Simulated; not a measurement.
# EuO (Fm-3m): thermal expansion under pressure, part 2 of 4

How does compression alter the response of EuO to heat?

DFT PBE+U, scalar-relativistic, plane waves, PAW.

So far. Step 2 (A first coarse run): The start is under 1.9 GPa at this level and looks like an insulator or semiconductor on this mesh.

## 4. Tight relaxation

The thresholds are tightened for a last relaxation ahead of the phonons, and where mesh or smearing change with them the cell follows.

File input.yaml:

```yaml
crystal:
  lattice:
    - [0.0, 2.5898715562, 2.5898715562]
    - [2.5898715562, 0.0, 2.5898715562]
    - [2.5898715562, 2.5898715562, 0.0]
  atoms:
    - { symbol: Eu, position: [0.0, 0.0, 0.0], spin: -7.45 }
    - { symbol: O, position: [0.5, 0.5, 0.5] }
kpoints:
  mp_grid: { grid: [12, 12, 12] }
hamiltonian:
  xc: pbe
  hubbard:
    sites: [{ species: Eu, l: f, u_eff: 6.0 }]
    projectors: ortho-atomic
scf:
  occupations: { method: gaussian, width: 0.01 }
  lower_state_search: "off"
output:
  forces: true
  stress: true
  eigenvalues: true
  populations: true
  write_density: true
  write_potential: true
  elf: true
  volumetric_format: npy
magnetization:
  spin_polarized: true
relax:
  adjacent_minimum: "off"
  f_tol: 0.001
  max_steps: 60
  cell: { stress_tol: 0.01 }
```

Command:

```
$ dft run input.yaml --threads 8 --pin off --max-ram 16384MiB --backend cpu --events-out ev --progress --plain --runs-dir out
```

Numbers of over 12 decimals in the logs are rounded to 6 here.

Output:

```text
[...]
Crystal: 2 atoms, lattice volume = 34.743 Å³
Basis set: ecut = 420 eV, 645 PW (Γ), exchange–correlation on 50×50×50 points (8 copies of the dense FFT grid, shifted against one another)
Bands: 20, of which v1, the nominal top of the filled ones, is band 12 counted from 1 (11 counted from 0)
Symmetry: 48 space group operations
[...]
k-points: 72 of 1728
[...]
Starting moments: Σ|m| = 7.45 μB on 1 of 2 sites
[...]
SCF iter   1: F=—  HF=-9335.704983 eV  |F-HF|=—  |Δ(HF+E_count)|=         —  Δρ=3.37e-1 (↑2.60e-1 ↓3.37e-1)  dr2=7.40e0  dr2_m=2.71e1  M=-7.000 μB ∫|m|=7.216 μB  β_m=1.00  ethr=3.10e-3  ⟨swp⟩=5.9  Hψ=11752  notcnv=0
[...]
SCF iter  14: F=-9336.527849 eV  HF=-9336.527849 eV  |F-HF|=1.46e-11  |Δ(HF+E_count)|=  1.06e-10  Δρ=1.94e-7 (↑1.12e-7 ↓1.94e-7)  dr2=1.82e-11  dr2_m=4.06e-12  M=-7.000 μB ∫|m|=7.189 μB  ethr=3.32e-12  ⟨swp⟩=5.5  Hψ=13272  notcnv=0
SCF 1 converged in 14 iterations: F = -9336.527849 eV  dr2 = 1.82e-11
[...]
relax step   1: F+E_penalty+E_count = -9336.52784922 eV  Δ(F+E_penalty+E_count) = +0.000e0 eV  max|allowed force component| = 1.489e-29 eV/Å  Δτ_max = 0.0000 Å  P = +0.004 GPa  Ω = 34.743 Å³  (14 SCF iters, dr2 threshold 1.00e-7 eV, accepted)
[...]
SCF iter   4: F=-9336.527849 eV  HF=-9336.527849 eV  |F-HF|=5.46e-12  |Δ(HF+E_count)|=  5.46e-12  Δρ=5.71e-8 (↑5.71e-8 ↓3.51e-8)  dr2=5.43e-13  dr2_m=5.20e-13  M=-7.000 μB ∫|m|=7.189 μB  ethr=1.00e-12  ⟨swp⟩=5.3  Hψ=9983  notcnv=0
SCF 2 converged in 4 iterations: F = -9336.527849 eV  dr2 = 5.43e-13
relax step   2: F+E_penalty+E_count = -9336.52784922 eV  Δ(F+E_penalty+E_count) = -1.455e-11 eV  max|allowed force component| = 9.992e-30 eV/Å  Δτ_max = 0.0000 Å  P = +0.004 GPa  Ω = 34.743 Å³  stress off target by 4.03e-3 GPa  SCF on the basis re-selected at this cell (its energy is not comparable with the rows above)  (4 SCF iters)
[...]
SCF converged after 4 iterations
Magnetization: -7.0000 μB (8.0000 up, 15.0000 down)
Absolute magnetization: 7.1895 μB (∫|ρ↑−ρ↓|, with the PAW one-centre terms)
[...]
Per-site moments (μB) at R_I (Å): [(-6.772740, 1.068322), (0.082742, 1.068322)]
Free energy (F): -9336.527849 eV
[...]
Internal energy: -9336.527849 eV  (E = F + TS)
E sigma→0 (E₀):  -9336.527849 eV
Fermi energy:    12.574985 eV
[...]
--- Stress (GPa, compression-positive) ---
        0.004033      -0.000000      -0.000000
        0.000000       0.004033       0.000000
        0.000000      -0.000000       0.004033
  P = ⅓ Tr σ = 0.0040 GPa (0.040 kbar)
--- Band table (eV; the first three rows and the last of 144) ---
  k-point 0 ↑: bands = [... 8 lower, 14.2919, 16.5950, 16.5950, 16.5950, 18.9190, 18.9190, 20.6677, 22.3808, ... 4 higher]
  k-point 1 ↑: bands = [... 8 lower, 14.6313, 16.4926, 16.7325, 16.7325, 19.1066, 19.1066, 20.9144, 22.3647, ... 4 higher]
  k-point 2 ↑: bands = [... 8 lower, 15.4814, 16.3501, 17.1294, 17.1294, 19.6200, 19.6200, 21.4126, 22.3192, ... 4 higher]
  k-point 71 ↓: bands = [... 8 lower, 11.4958, 11.4958, 11.5975, 11.5975, 11.6514, 11.6743, 11.7635, 15.7691, ... 4 higher]
Occupation matrices written to <dir>
--- Relaxed structure (1 steps of the walk, 1 accepted, 1 SCFs on fresh bases) ---
[...]
cell:  # Å, volume = 34.7428 Å³
    - [0.0, 2.5898715562, 2.5898715562]
    - [2.5898715562, 0.0, 2.5898715562]
    - [2.5898715562, 2.5898715562, 0.0]
  atoms:
    - { symbol: Eu, position: [0.0, 0.0, 0.0] }
    - { symbol: O, position: [0.5, 0.5, 0.5] }
--- Löwdin populations: 2 sites ---
  site symbol       q [e]    m [muB]
     0     Eu     16.3171    -7.0918
     1      O      6.6303     0.1017
  spilling = 0.002288 (of n_electrons = 23.000000)
```

It took 2.3 s on 8 threads of Arm Neoverse V2, shared host; peak memory 0.44 GiB.

Little changed from the start: no atom moved by 0.005 Å and no cell edge by 0.1 %.

Numbers from this step:

```
pressure : 0.004033 GPa
```

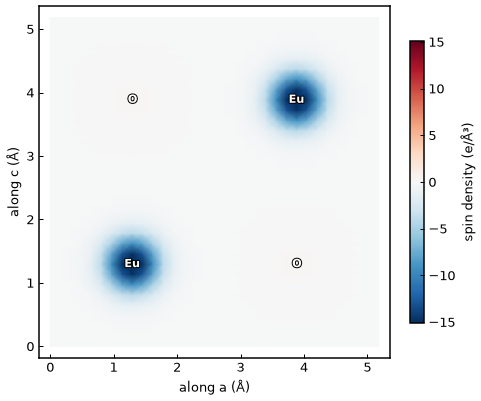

Spin density in the ac plane of the conventional cell at fractional y = 0.000, with atoms of Eu and O within 0.2 Å of it. The map starts off the cell's origin, so that atoms lie inside it.

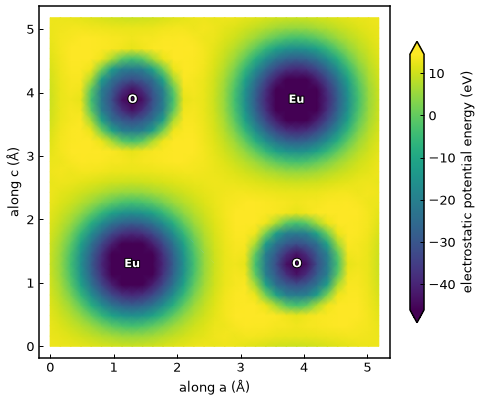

Electrostatic potential energy in the ac plane of the conventional cell at fractional y = 0.000, with atoms of Eu and O within 0.2 Å of it. With pseudopotentials it is smooth inside the atoms' cores, unlike the true potential. The map starts off the cell's origin, so that atoms lie inside it.

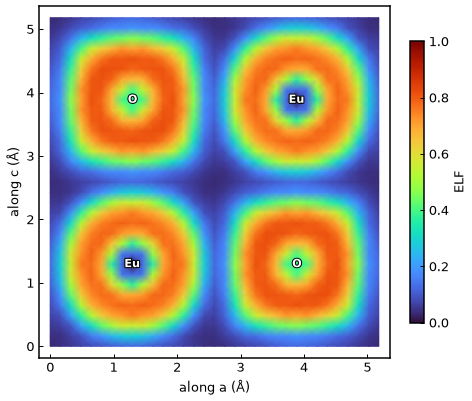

ELF in the ac plane of the conventional cell at fractional y = 0.000, with atoms of Eu and O within 0.2 Å of it. It is the smooth field of the valence electrons, not physical close to the nuclei. The map starts off the cell's origin, so that atoms lie inside it.

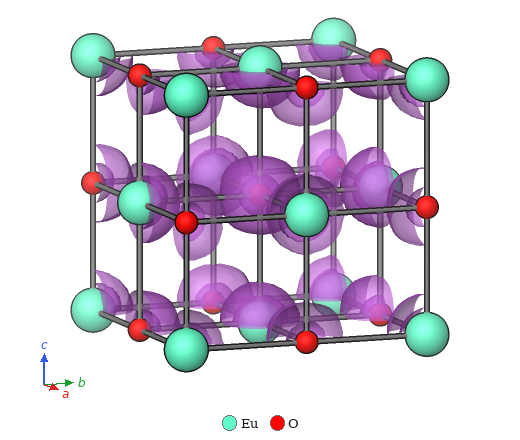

Surface of ELF = 0.74.

The residual pressure is 0.0040 GPa, small enough for phonons.

## 5. An input with a fault

This input was changed on purpose, to see how the program answers.

The cell differs from the one that the last finished run ended in (a 3.663 → 4.029 Å, b 3.663 → 4.029 Å, c 3.663 → 4.029 Å).

input.yaml, the sections that differ from step 4:

```yaml
crystal:
  lattice:
    - [0.0, 2.8488587118, 2.8488587118]
    - [2.8488587118, 0.0, 2.8488587118]
    - [2.8488587118, 2.8488587118, 0.0]
  atoms:
    - { symbol: Eu, position: [0.0, 0.0, 0.0], spin: -7.45 }
    - { symbol: O, position: [0.5, 0.5, 0.5] }
scf:
  occupations: { method: gaussian, width: 0.01 }
  lower_state_search: "off"
  max_iter: 50
output:
  eigenvalues: true
  populations: true
phonons:
  method: dfpt
  qmesh: [2, 2, 2]
  thermal_expansion: {}
# kpoints, hamiltonian, magnetization: as in step 4
# relax: removed
```

Output:

```text
The last accepted step is kept in <dir> (removed where the run ends without a failure and the disk answers)
Engine: dft, aarch64-unknown-linux-gnu
Pseudopotentials: kind: paw
Pseudopotential: Eu, paw, valence charge 17, recommended cutoff 420 eV (normal), Eu.paw
Pseudopotential: O, paw, valence charge 6, recommended cutoff 420 eV (normal), O.paw
Functional definition: PBE
  parameter kappa = 0.804
  parameter beta = 0.066725
  exchange = pbe_x(kappa = kappa, mu = beta*pi^2/3)
  correlation = pbe_c(beta = beta)
Crystal: 2 atoms, lattice volume = 46.243 Å³
Basis set: ecut = 487.2 eV, 1139 PW (Γ), exchange–correlation on 60×60×60 points (8 copies of the dense FFT grid, shifted against one another)
Bands: 20, of which v1, the nominal top of the filled ones, is band 12 counted from 1 (11 counted from 0)
Symmetry: 48 space group operations
Space group: Fm-3m (ITA 225), of the structure as read, at distance tolerance 3.6e-5 Å
Magnetic group: BNS 225.116 (UNI 1618), of the structure as read, at distance tolerance 3.6e-5 Å
k-points: 72 of 1728
Non-local potential: Eu, projectors of the file, l = 0: 3, l = 1: 2, l = 2: 2, l = 3: 3
Non-local potential: O, projectors of the file, l = 0: 2, l = 1: 2, l = 2: 1
PAW form: soft (Blöchl's): semilocal exchange-correlation on the pseudo side does not see the compensation charge
PAW one-centre angular grid: Eu, 590 points (default); XC on 64 Gauss nodes
PAW one-centre angular grid: O, 110 points (default); XC on 64 Gauss nodes
Initial density: superposition of atomic densities (chi_scale 0.1, normalization cell)
Starting moments: Σ|m| = 7.45 μB on 1 of 2 sites
Initial wavefunctions: pseudopotential atomic-orbital guess
Functional: x = pbe(κ = 0.804, μ = 0.219515), c = pbe(β = 0.066725)
SCF iter   1: F=—  HF=-9335.563582 eV  |F-HF|=—  |Δ(HF+E_count)|=         —  Δρ=2.99e-1 (↑2.25e-1 ↓2.99e-1)  dr2=9.54e0  dr2_m=2.77e1  M=-7.000 μB ∫|m|=7.190 μB  β_m=1.00  ethr=3.10e-3  ⟨swp⟩=5.9  Hψ=11913  notcnv=0
preconditioner: auto → none  [insulator: Δε(μ)=2.687 eV  Ē_g=14.544 eV  σ=0.010 eV  W_gap=1.00  n_scr=14 (ndim 8)  ℏωp=25.0 eV  f_vac=0.000  D(μ)=0.00/eV (n_scr^D=0)  ε∞_Penn≈4.0]
SCF iter   2: F=—  HF=-9327.961159 eV  |F-HF|=—  |Δ(HF+E_count)|=    7.60e0  Δρ=5.37e-2 (↑3.29e-2 ↓5.37e-2)  dr2=9.12e-1  dr2_m=4.69e-1  M=-7.000 μB ∫|m|=7.219 μB  β_m=1.00  ethr=3.10e-3  ⟨swp⟩=3.5  Hψ=8432  notcnv=0  defer=221
SCF iter   3: F=—  HF=-9330.655787 eV  |F-HF|=—  |Δ(HF+E_count)|=    2.69e0  Δρ=1.89e-2 (↑9.59e-3 ↓1.89e-2)  dr2=2.74e-1  dr2_m=2.45e-2  M=-7.000 μB ∫|m|=7.181 μB  β_m=1.00  ethr=3.10e-3  ⟨swp⟩=4.0  Hψ=7464  notcnv=0  defer=253
[...]
E_ewald      = -2163.826750
  E_smearing   = -0.000000  (= −TS)
  E_closure    = 0.000000  (closes the sum)
  Σ components = -9335.927185   (vs F -9335.927185, Δ=0.00e0)
--- Forces (eV/Å), atoms counted from 1 ---
  atom   1  Eu    -0.00000000    -0.00000000    -0.00000000
  atom   2  O      0.00000000     0.00000000     0.00000000
  max |Σ_I F_I| component: 2.56e-29 eV/Å
--- Stress (GPa, compression-positive) ---
      -13.074649      -0.000000       0.000000
       -0.000000     -13.074649       0.000000
        0.000000       0.000000     -13.074649
  P = ⅓ Tr σ = -13.0746 GPa (-130.746 kbar)
--- Band table (eV; the first three rows and the last of 144) ---
  k-point 0 ↑: bands = [... 8 lower, 9.2913, 12.5923, 12.5923, 12.5923, 14.3293, 14.3293, 16.6593, 18.0123, ... 4 higher]
  k-point 1 ↑: bands = [... 8 lower, 9.5866, 12.5107, 12.6933, 12.6933, 14.4450, 14.4450, 16.8478, 17.9991, ... 4 higher]
  k-point 2 ↑: bands = [... 8 lower, 10.2999, 12.3683, 12.9831, 12.9831, 14.7690, 14.7690, 17.2372, 17.9617, ... 4 higher]
  k-point 71 ↓: bands = [... 8 lower, 7.2407, 7.2407, 7.2954, 7.3190, 7.3294, 7.3294, 7.4408, 11.6549, ... 4 higher]
Occupation matrices written to <dir>
── thermal expansion: 3 new cells, 3 in all ──
thermal expansion: relaxation of cell 2
thermal expansion: relaxation of cell 3
── thermal expansion: 3 new cells, 6 in all ──
thermal expansion: relaxation of cell 4
thermal expansion: relaxation of cell 5
thermal expansion: relaxation of cell 6
── thermal expansion: 3 new cells, 9 in all ──
thermal expansion: relaxation of cell 7
thermal expansion: relaxation of cell 8
thermal expansion: relaxation of cell 9
── thermal expansion: 3 new cells, 12 in all ──
[...]
── thermal expansion: 3 new cells, 15 in all ──
[...]
── thermal expansion: 2 new cells, 17 in all ──
[...]
thermal expansion: electrons of cell 16
thermal expansion: phonons of cell 16
[...]
thermal expansion: electrons of cell 13
thermal expansion: electrons of cell 14
thermal expansion: electrons of cell 15
thermal expansion: electrons of cell 17
thermal expansion: phonons of cell 17
── thermal expansion: 6 new cells, 23 in all ──
[...]
thermal expansion: relaxation of cell 20
thermal expansion: relaxation of cell 21
thermal expansion: relaxation of cell 22
thermal expansion: relaxation of cell 23
thermal expansion: electrons of cell 18
thermal expansion: electrons of cell 19
this run last wrote the structure of step 1 to <dir>
--- Relaxed structure (1 steps of the walk, 1 accepted, 0 SCFs on fresh bases) ---
  F+E_penalty+E_count = -9335.92718548 eV   max|allowed force component| = 1.348e-29 eV/Å
  atoms:
    - { symbol: Eu, position: [0.0, 0.0, 0.0] }
    - { symbol: O, position: [0.5, 0.5, 0.5] }
--- Thermal expansion: 23 cells in 7 rounds, 0 GPa ---
  no lower state was looked for at cell 16: scf.lower_state_search: off
  not told: in the electrons of cell 19: cancelled by the caller ahead of an NSCF pass
--- Löwdin populations: 2 sites ---
  site symbol       q [e]    m [muB]
     0     Eu     16.1611    -7.0850
     1      O      6.7665     0.0931
  spilling = 0.003149 (of n_electrons = 23.000000)
Error: SIGTERM received: cancelled by the caller ahead of an NSCF pass
[key lines of the parts left out:]
SCF converged after 15 iterations
Magnetization: -7.0000 μB (8.0000 up, 15.0000 down)
Free energy (F): -9335.927185 eV
Fermi energy:    8.367737 eV
```

It took 3.5 min on 8 threads; peak memory 2.2 GiB.

The run was cut off at the time limit after its SCF cycle had converged; no result of it is taken.

The program's message: “cancelled by the caller ahead of an NSCF pass”

The fault put into the input: a lattice 10 % too large as the start.

## 6. Relaxation under pressure, pressure 2 GPa

The study at pressure needs a start near its own equilibrium, so the cell is first relaxed to that pressure.

input.yaml, the sections that differ from step 5:

```yaml
crystal:
  lattice:
    - [0.0, 2.5898715562, 2.5898715562]
    - [2.5898715562, 0.0, 2.5898715562]
    - [2.5898715562, 2.5898715562, 0.0]
  atoms:
    - { symbol: Eu, position: [0.0, 0.0, 0.0], spin: -7.45 }
    - { symbol: O, position: [0.5, 0.5, 0.5] }
scf:
  occupations: { method: gaussian, width: 0.01 }
  lower_state_search: "off"
output:
  forces: true
  stress: true
  eigenvalues: true
  populations: true
relax:
  adjacent_minimum: "off"
  f_tol: 0.001
  max_steps: 60
  cell: { stress_tol: 0.05, p_target: 2.0 }
# kpoints, hamiltonian, magnetization: as in step 5
# phonons: removed
```

Output:

```text
[...]
Crystal: 2 atoms, lattice volume = 34.743 Å³
Basis set: ecut = 420 eV, 645 PW (Γ), exchange–correlation on 50×50×50 points (8 copies of the dense FFT grid, shifted against one another)
Bands: 20, of which v1, the nominal top of the filled ones, is band 12 counted from 1 (11 counted from 0)
Symmetry: 48 space group operations
[...]
cell:  # Å, volume = 33.9851 Å³
    - [0, 2.570905, 2.570905]
    - [2.570905, 0, 2.570905]
    - [2.570905, 2.570905, 0]
  atoms:
    - { symbol: Eu, position: [0, 0, 0] }
    - { symbol: O, position: [0.500000, 0.500000, 0.500000] }
--- Löwdin populations: 2 sites ---
  site symbol       q [e]    m [muB]
     0     Eu     16.3308    -7.0932
     1      O      6.6178     0.1032
  spilling = 0.002235 (of n_electrons = 23.000000)
[key lines of the parts left out:]
SCF converged after 5 iterations
Magnetization: -7.0000 μB (8.0000 up, 15.0000 down)
Free energy (F): -9336.523084 eV
Fermi energy:    12.902781 eV
P = ⅓ Tr σ = 1.9976 GPa (19.976 kbar)
```

Run time: 6.7 s. Hardware: 8 threads; peak memory 0.45 GiB.

The steps of the relaxation:

| step | energy less that of the first step (eV) | largest force component (eV/Å) | pressure (GPa) | volume (Å³) |
| --- | --- | --- | --- | --- |
| 1 | 0.0000 | 0.0000 | 0.00 | 34.74 |
| 2 | 0.0160 | 0.0000 | 4.47 | 33.20 |
| 3 | 0.0021 | 0.0000 | 1.93 | 34.03 |
| 4 | 0.0023 | 0.0000 | 2.00 | 34.01 |
| 5* | 0.0045 | 0.0000 | 1.93 | 34.01 |
| 6 | 0.0047 | 0.0000 | 2.00 | 33.99 |
| 7* | 0.0048 | 0.0000 | 2.00 | 33.99 |

Relaxation steps marked * repeat the geometry before them on a plane-wave basis chosen anew for their cell, so energy and pressure can jump there. Relaxation step 2 was tried and not accepted.

Forces are held to the 48 operations that the run works with; a distortion that breaks them can't arise in this run.

| conventional cell, symmetrised | before | after | change |
| --- | --- | --- | --- |
| a (Å) | 5.180 | 5.142 | -0.7 % |
| b (Å) | 5.180 | 5.142 | -0.7 % |
| c (Å) | 5.180 | 5.142 | -0.7 % |
| volume (Å³/atom) | 17.37 | 16.99 | -2.2 % |

Final coordinates:

```cif
data_structure
_symmetry_space_group_name_H-M 'P 1'
_symmetry_Int_Tables_number 1
_cell_length_a 3.6358
_cell_length_b 3.6358
_cell_length_c 3.6358
_cell_angle_alpha 60.000
_cell_angle_beta 60.000
_cell_angle_gamma 60.000
_cell_volume 33.99
loop_
_atom_site_label
_atom_site_type_symbol
_atom_site_fract_x
_atom_site_fract_y
_atom_site_fract_z
_atom_site_occupancy
Eu1 Eu 0.00000 0.00000 0.00000 1
O2 O 0.50000 0.50000 0.50000 1
```

Numbers from this step:

```
absolute magnetization : 7.192 μB
site moments           : -6.762, 0.08360 μB
pressure               : 1.998 GPa
gap on the k-mesh      : 0.1859 eV
volume per atom        : 16.99 Å³/atom
gap by spin            : 3.401, 0.1859 eV
```

(Part 2 of 4 ends here.)

[Logs are printed without paths, hosts, clocks, repeated set-up lines and the standing remarks that a program may print on its own settings, such as how far it seeks lower states.]

[Hosts, paths, dates, database ids (printed as entryN), source tags and the programs' standing remarks are cut or masked in the printed files.]

[A step with changed settings may run another functional than the one named; its input shows which.]
